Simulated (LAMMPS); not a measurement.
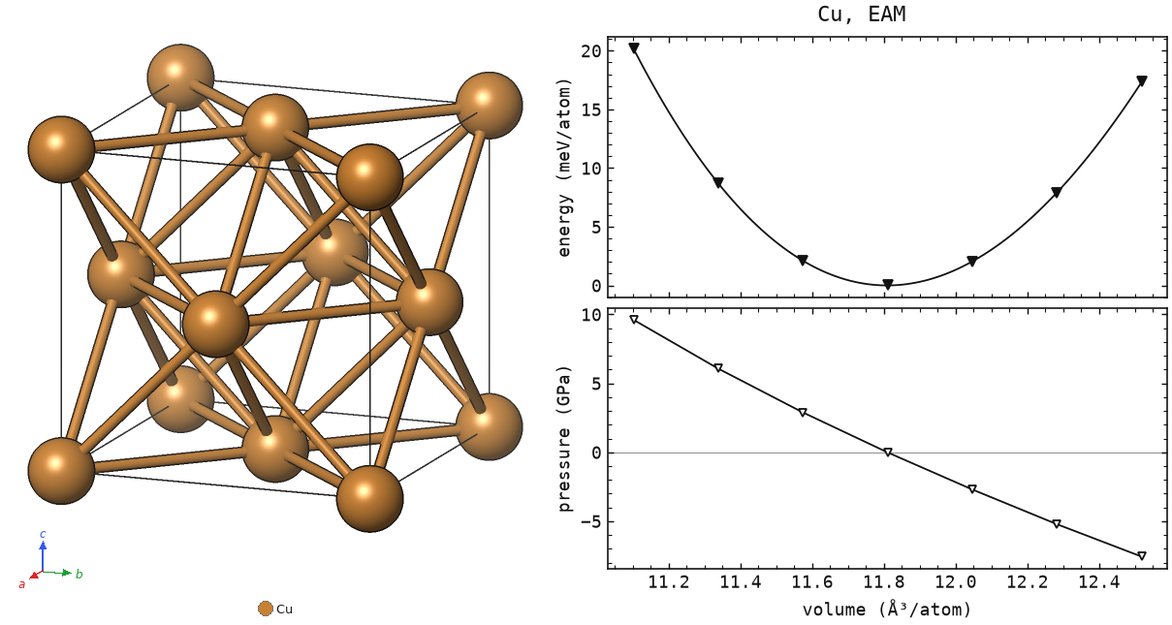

The plot gives the computed energy and pressure against volume for Cu, space group Fm-3m (No. 225). The conventional cell is drawn beside the plot.

The given structure:
```cif
data_structure
_symmetry_space_group_name_H-M 'P 1'
_symmetry_Int_Tables_number 1
_cell_length_a 2.5562
_cell_length_b 2.5562
_cell_length_c 2.5562
_cell_angle_alpha 60.000
_cell_angle_beta 60.000
_cell_angle_gamma 60.000
_cell_volume 11.81
loop_
_atom_site_label
_atom_site_type_symbol
_atom_site_fract_x
_atom_site_fract_y
_atom_site_fract_z
_atom_site_occupancy
Cu1 Cu 0.00000 0.00000 0.00000 1
```

Computed with LAMMPS 22 Jul 2025 update 4: interatomic potential or force field; energies at scaled volumes of the given cell, shape and fractions fixed unless a setting frees them, counted from the fit's minimum, third-order Birch-Murnaghan fit.

method EAM; potentials Cu_mishin1.eam.alloy.

**Give the fitted equation-of-state parameters.**

A third-order Birch–Murnaghan fit gives V0 = 11.81 Å³/atom, B0 = 141 GPa.

**How does the pressure vary with volume?**

It falls from 9.61 GPa at volume 11.10 Å³/atom to −7.57 GPa at 12.52 Å³/atom, and changes sign near 11.81 Å³/atom.

A run of the LAMMPS calculation behind this needed 0.12 s on one thread of Arm Neoverse V1. The command was `lmp -in in.lammps -log none -nocite`. The host was shared, so the time is rough.
